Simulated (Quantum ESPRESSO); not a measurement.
# GaSb (F-43m): zone-centre phonons

Which modes does GaSb (F-43m) have at the zone centre?

Main program and level: Quantum ESPRESSO 7.5; DFT LDA, scalar-relativistic, plane waves, PseudoDojo norm-conserving pseudopotentials.

The database entry behind the starting cell differs from later determinations by our own check (about 0.4 % long), so it need not match the best structure at ambient conditions.

## (1) The starting structure

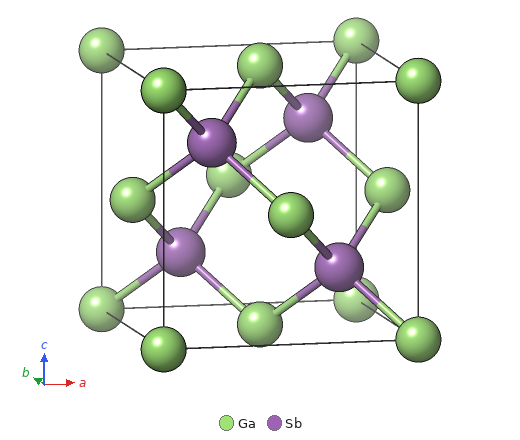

The starting structure, seen slightly off an axis (gallium green, antimony purple). This picture shows the conventional cell, with its axes. Bonds to atoms that aren't drawn are left out. Some periodic images of atoms are drawn too.

## (2) A probe with smearing

A cheap run with smearing and empty bands tells whether the crystal has a gap, which decides between fixed occupations and smearing later on.

File probe.in:

```
&CONTROL
  calculation = 'scf'
  prefix      = 'x'
  outdir      = './tmp'
  pseudo_dir  = './pseudo'
  tprnfor     = .true.
  tstress     = .true.
  verbosity   = 'high'
/
&SYSTEM
  ibrav       = 0
  nat         = 2
  ntyp        = 2
  ecutwfc     = 84.0
  occupations = 'smearing'
  smearing    = 'gaussian'
  degauss     = 0.01
/
&ELECTRONS
  conv_thr         = 1.0d-07
  mixing_beta      = 0.7
  electron_maxstep = 100
/
ATOMIC_SPECIES
 Ga     69.7230  Ga.upf
 Sb    121.7600  Sb.upf
CELL_PARAMETERS angstrom
     0.000000000    3.059000000    3.059000000
     3.059000000    0.000000000    3.059000000
     3.059000000    3.059000000    0.000000000
ATOMIC_POSITIONS crystal
 Ga     0.000000000   0.000000000   0.000000000
 Sb     0.250000000   0.250000000   0.250000000
K_POINTS automatic
 6 6 6 0 0 0
```

Started as:

```sh
> OMP_NUM_THREADS=1 mpirun -n 4 pw.x -nk 4 -in probe.in > probe.out
```

Log:

```text
[banners, grids, parts of the stress and lines that vanish by symmetry left out]
Program PWSCF v.7.5
     Message from routine setup:
     using ibrav=0 with symmetry is DISCOURAGED, use correct ibrav instead
[...]
kinetic-energy cutoff     =      84.0000  Ry
     charge density cutoff     =     336.0000  Ry
     scf convergence threshold =      1.0E-07
[...]
Exchange-correlation= SLA  PW   NOGX NOGC
                           (   1   4   0   0   0   0   0)
[...]
24 Sym. Ops. (no inversion) found
[...]
(     0          1          0      )
                  (     0          0          1      )
[...]
( -0.0000000  1.0000000  0.0000000 )
                  ( -0.0000000  0.0000000  1.0000000 )
[...]
(     1          0         -1      )
                  (     0          0         -1      )
[...]
(  0.0000000  1.0000000 -0.0000000 )
[...]
(     1         -1          0      )
                  (     0         -1          0      )
[...]
(  0.0000000 -0.0000000  1.0000000 )
                  (  0.0000000 -1.0000000  0.0000000 )
[...]
number of k points=    16  Gaussian smearing, width (Ry)=  0.0100
[...]
End of self-consistent calculation
[...]
the Fermi energy is     8.0457 ev
!    total energy              =    -334.22290561 Ry
[...]
convergence has been achieved in   6 iterations
[...]
atom    1 type  1   force =     0.00000000    0.00000000   -0.00000000
     atom    2 type  2   force =     0.00000000    0.00000000    0.00000000
[...]
Total force =     0.000000     Total SCF correction =     0.000000
[...]
total   stress  (Ry/bohr**3)                   (kbar)     P=      -16.87
[...]
XML data file, charge density, pseudopotentials, collected wavefunctions

   JOB DONE.
```

Elapsed: 3.9 s, on 4 MPI ranks of Intel Xeon 6975P-C (Granite Rapids), shared host; 14 s of CPU time.

This step gave:

| Property | Result |
| --- | --- |
| volume per atom | 28.62 Å³ |
| pressure | -1.687 GPa |
| gap on the k-mesh | 0 eV |

No gap opens on this mesh, so smearing is kept; the start stands at -1.7 GPa.

## (3) Relaxing the cell and atoms

The relaxation runs at a cutoff a fifth above that of the response, since stress converges more slowly with the basis than frequencies do. Forces and stress are brought to rest with tight thresholds.

File relax.in:

```
&CONTROL
  calculation   = 'vc-relax'
  prefix        = 'x'
  outdir        = './tmp'
  pseudo_dir    = './pseudo'
  tprnfor       = .true.
  tstress       = .true.
  forc_conv_thr = 2.0d-05
  etot_conv_thr = 1.0d-07
  nstep         = 40
/
&SYSTEM
  ibrav       = 0
  nat         = 2
  ntyp        = 2
  ecutwfc     = 101
  occupations = 'smearing'
  smearing    = 'mv'
  degauss     = 0.02
/
&ELECTRONS
  conv_thr         = 1.0d-11
  mixing_beta      = 0.7
  electron_maxstep = 100
/
&IONS
/
&CELL
  press_conv_thr = 0.2
/
ATOMIC_SPECIES
 Ga     69.7230  Ga.upf
 Sb    121.7600  Sb.upf
CELL_PARAMETERS angstrom
     0.000000000    3.059000000    3.059000000
     3.059000000    0.000000000    3.059000000
     3.059000000    3.059000000    0.000000000
ATOMIC_POSITIONS crystal
 Ga     0.000000000   0.000000000   0.000000000
 Sb     0.250000000   0.250000000   0.250000000
K_POINTS automatic
 10 10 10 0 0 0
```

Started as:

```sh
> OMP_NUM_THREADS=1 mpirun -n 4 pw.x -nk 4 -in relax.in > relax.out
```

Log:

```text
[banners, grids, parts of the stress and lines that vanish by symmetry left out]
[banner, memory and clock lines left out]
Program PWSCF v.7.5

[...]
kinetic-energy cutoff     =     101.0000  Ry
     charge density cutoff     =     404.0000  Ry
     scf convergence threshold =      1.0E-11
[...]
energy convergence thresh.=      1.0E-07
     force convergence thresh. =      2.0E-05
     press convergence thresh. =      2.0E-01
     Exchange-correlation= SLA  PW   NOGX NOGC
                           (   1   4   0   0   0   0   0)
[...]
24 Sym. Ops. (no inversion) found
[...]
number of k points=    47  Marzari-Vanderbilt smearing, width (Ry)=  0.0200
[...]
End of self-consistent calculation
[...]
the Fermi energy is     8.0251 ev
!    total energy              =    -334.22509115 Ry
[...]
convergence has been achieved in   9 iterations
[...]
atom    1 type  1   force =     0.00000000    0.00000000   -0.00000000
     atom    2 type  2   force =    -0.00000000   -0.00000000    0.00000000
     Total force =     0.000000     Total SCF correction =     0.000000
[...]
total   stress  (Ry/bohr**3)                   (kbar)     P=      -17.95
[...]
number of bfgs steps    =   0
[...]
CELL_PARAMETERS (angstrom)
[...]
ATOMIC_POSITIONS (crystal)
Ga              -0.0000000000       -0.0000000000        0.0000000000
Sb               0.2500000000        0.2500000000        0.2500000000
[...]
New effective cutoffs (rho, wfc):  405.33  101.62
[...]
End of self-consistent calculation
[...]
the Fermi energy is     8.1542 ev
!    total energy              =    -334.22546941 Ry
[...]
convergence has been achieved in   6 iterations
[...]
atom    1 type  1   force =    -0.00000000   -0.00000000   -0.00000000
     atom    2 type  2   force =     0.00000000    0.00000000    0.00000000
     Total force =     0.000000     Total SCF correction =     0.000000
[...]
total   stress  (Ry/bohr**3)                   (kbar)     P=      -13.58
[...]
number of bfgs steps    =   1
[...]
CELL_PARAMETERS (angstrom)
[...]
ATOMIC_POSITIONS (crystal)
Ga              -0.0000000000        0.0000000000       -0.0000000000
Sb               0.2500000000        0.2500000000        0.2500000000
[...]
New effective cutoffs (rho, wfc):  409.08  102.56
[...]
End of self-consistent calculation
[...]
the Fermi energy is     8.3520 ev
!    total energy              =    -334.22583172 Ry
[...]
convergence has been achieved in   8 iterations
[...]
atom    1 type  1   force =    -0.00000000    0.00000000    0.00000000
     atom    2 type  2   force =     0.00000000   -0.00000000   -0.00000000
     Total force =     0.000000     Total SCF correction =     0.000000
[...]
total   stress  (Ry/bohr**3)                   (kbar)     P=       -6.64
[...]
number of bfgs steps    =   2
[...]
CELL_PARAMETERS (angstrom)
[...]
ATOMIC_POSITIONS (crystal)
[...]
New effective cutoffs (rho, wfc):  412.65  103.45
[...]
End of self-consistent calculation
[...]
the Fermi energy is     8.5410 ev
!    total energy              =    -334.22593746 Ry
[...]
convergence has been achieved in   8 iterations
[...]
atom    1 type  1   force =    -0.00000000    0.00000000    0.00000000
     atom    2 type  2   force =    -0.00000000   -0.00000000    0.00000000
     Total force =     0.000000     Total SCF correction =     0.000000
[...]
total   stress  (Ry/bohr**3)                   (kbar)     P=        0.36
[...]
number of bfgs steps    =   3
[...]
CELL_PARAMETERS (angstrom)
[...]
ATOMIC_POSITIONS (crystal)
[...]
New effective cutoffs (rho, wfc):  412.46  103.41
[...]
End of self-consistent calculation
[...]
the Fermi energy is     8.5312 ev
!    total energy              =    -334.22593776 Ry
[...]
convergence has been achieved in   7 iterations
[...]
atom    1 type  1   force =     0.00000000   -0.00000000   -0.00000000
     atom    2 type  2   force =    -0.00000000    0.00000000    0.00000000
     Total force =     0.000000     Total SCF correction =     0.000000
[...]
total   stress  (Ry/bohr**3)                   (kbar)     P=       -0.01
[...]
number of bfgs steps    =   4
[...]
small trust_radius: resetting bfgs history
[...]
CELL_PARAMETERS (angstrom)
[...]
ATOMIC_POSITIONS (crystal)
[...]
New effective cutoffs (rho, wfc):  412.46  103.41
[...]
End of self-consistent calculation
[...]
the Fermi energy is     8.5313 ev
!    total energy              =    -334.22593776 Ry
[...]
convergence has been achieved in   2 iterations
[...]
atom    1 type  1   force =    -0.00000000   -0.00000000    0.00000000
     atom    2 type  2   force =     0.00000000    0.00000000   -0.00000000
     Total force =     0.000000     Total SCF correction =     0.000000
[...]
total   stress  (Ry/bohr**3)                   (kbar)     P=       -0.01
[...]
bfgs converged in   6 scf cycles and   5 bfgs steps
[...]
End of BFGS Geometry Optimization
     Final enthalpy           =    -334.2259377617 Ry
     File ./tmp/x.bfgs deleted, as requested
[...]
CELL_PARAMETERS (angstrom)
[...]
ATOMIC_POSITIONS (crystal)
Ga              -0.0000000000        0.0000000000       -0.0000000000
Sb               0.2500000000        0.2500000000        0.2500000000
[...]
Final scf calculation at the relaxed structure.
[...]
kinetic-energy cutoff     =     101.0000  Ry
     charge density cutoff     =     404.0000  Ry
     scf convergence threshold =      1.0E-13
[...]
press convergence thresh. =      2.0E-01
     Exchange-correlation= SLA  PW   NOGX NOGC
                           (   1   4   0   0   0   0   0)
[...]
24 Sym. Ops. (no inversion) found
[...]
number of k points=    47  Marzari-Vanderbilt smearing, width (Ry)=  0.0200
[...]
c_bands:  1 eigenvalues not converged
     c_bands:  1 eigenvalues not converged
     c_bands:  1 eigenvalues not converged
[...]
End of self-consistent calculation
[...]
the Fermi energy is     8.5313 ev
!    total energy              =    -334.22593599 Ry
[...]
convergence has been achieved in  11 iterations
[...]
atom    1 type  1   force =     0.00000000    0.00000000    0.00000000
     atom    2 type  2   force =     0.00000000    0.00000000    0.00000000
     Total force =     0.000000     Total SCF correction =     0.000000
[...]
total   stress  (Ry/bohr**3)                   (kbar)     P=        0.00
[...]
XML data file, charge density, pseudopotentials, collected wavefunctions
```

Elapsed: 77 s, on 4 MPI ranks; 5.1 min of CPU time.

Step by step:

```tsv
step	energy less that of the first step (eV)	largest force (eV/Å)	pressure (GPa)	volume (Å³)
1	0.0000	0.0000	-1.79	57.25
2	-0.0051	0.0000	-1.36	56.73
3	-0.0101	0.0000	-0.66	55.95
4	-0.0115	0.0000	0.04	55.23
5	-0.0115	0.0000	0.00	55.26
6	-0.0115	0.0000	0.00	55.26
7	-0.0115	0.0000	0.00	55.26
```

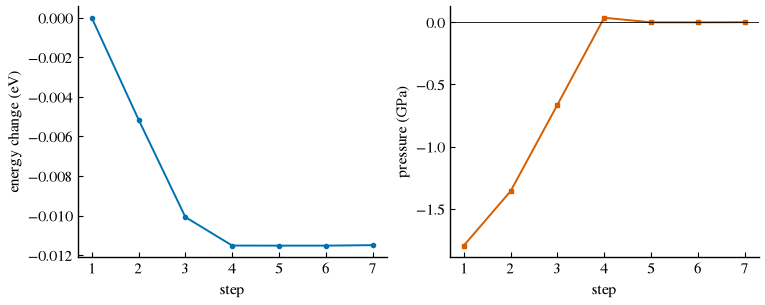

Energy and pressure along the relaxation.

```tsv
conventional cell, symmetrised	before	after	change
a (Å)	6.118	6.046	-1.2 %
b (Å)	6.118	6.046	-1.2 %
c (Å)	6.118	6.046	-1.2 %
volume (Å³/atom)	28.62	27.63	-3.5 %
```

The relaxed structure:

```cif
data_structure
_symmetry_space_group_name_H-M 'P 1'
_symmetry_Int_Tables_number 1
_cell_length_a 4.2754
_cell_length_b 4.2754
_cell_length_c 4.2754
_cell_angle_alpha 60.000
_cell_angle_beta 60.000
_cell_angle_gamma 60.000
_cell_volume 55.26
loop_
_atom_site_label
_atom_site_type_symbol
_atom_site_fract_x
_atom_site_fract_y
_atom_site_fract_z
_atom_site_occupancy
Ga1 Ga 0.00000 0.00000 0.00000 1
Sb2 Sb 0.25000 0.25000 0.25000 1
```

The last row of the table of steps is pw.x's closing run on a basis chosen anew for the final cell, so its energy can jump.

This step gave:

```yaml
volume_per_atom: 27.63 Å³
pressure: 0 GPa
gap_on_the_k_mesh: 0.07790 eV
```

The volume changes by -3.5 % from the cell with which this run began.

## (4) Ground state

The response is built on this ground state, so it is converged far tighter than an energy would need. Smearing stays on, as the first look found no gap above 0.3 eV.

File scf.in:

```
&CONTROL
  calculation = 'scf'
  prefix      = 'x'
  outdir      = './tmp'
  pseudo_dir  = './pseudo'
  tprnfor     = .true.
  tstress     = .true.
/
&SYSTEM
  ibrav       = 0
  nat         = 2
  ntyp        = 2
  ecutwfc     = 84.0
  occupations = 'smearing'
  smearing    = 'mv'
  degauss     = 0.02
/
&ELECTRONS
  conv_thr         = 1.0d-12
  mixing_beta      = 0.7
  electron_maxstep = 100
/
ATOMIC_SPECIES
 Ga     69.7230  Ga.upf
 Sb    121.7600  Sb.upf
CELL_PARAMETERS angstrom
     0.000000000    3.023192963    3.023192963
     3.023192963    0.000000000    3.023192963
     3.023192963    3.023192963    0.000000000
ATOMIC_POSITIONS crystal
 Ga     0.000000000   0.000000000   0.000000000
 Sb     0.250000000   0.250000000   0.250000000
K_POINTS automatic
 10 10 10 0 0 0
```

Started as:

```sh
> OMP_NUM_THREADS=1 mpirun -n 4 pw.x -nk 4 -in scf.in > scf.out
```

Log:

```text
[banners, grids, parts of the stress and lines that vanish by symmetry left out]
[banner, memory and clock lines left out]
Program PWSCF v.7.5

[...]
kinetic-energy cutoff     =      84.0000  Ry
     charge density cutoff     =     336.0000  Ry
     scf convergence threshold =      1.0E-12
[...]
Exchange-correlation= SLA  PW   NOGX NOGC
                           (   1   4   0   0   0   0   0)
[...]
24 Sym. Ops. (no inversion) found
[...]
number of k points=    47  Marzari-Vanderbilt smearing, width (Ry)=  0.0200
[...]
End of self-consistent calculation
[...]
the Fermi energy is     8.5313 ev
!    total energy              =    -334.22591313 Ry
[...]
convergence has been achieved in  10 iterations
[...]
atom    1 type  1   force =    -0.00000000    0.00000000    0.00000000
     atom    2 type  2   force =     0.00000000    0.00000000    0.00000000
     Total force =     0.000000     Total SCF correction =     0.000000
[...]
total   stress  (Ry/bohr**3)                   (kbar)     P=       -0.08
[...]
XML data file, charge density, pseudopotentials, collected wavefunctions
```

Run time: 11 s. Hardware: 4 MPI ranks.

This step gave:

| Item | Value |
| --- | --- |
| pressure | -0.008 GPa |

The cell stands at -0.008 GPa, close enough for phonons.

(Part 1 of 2 ends here.)

[Host names and launcher messages were left out of these logs when they were recorded.]

[Logs are printed without paths, hosts, clocks, repeated set-up lines and the standing remarks that a program may print on its own settings, such as how far it seeks lower states.]

[Hosts, paths, dates, database ids (printed as entryN), source tags and the programs' standing remarks are cut or masked in the printed files.]
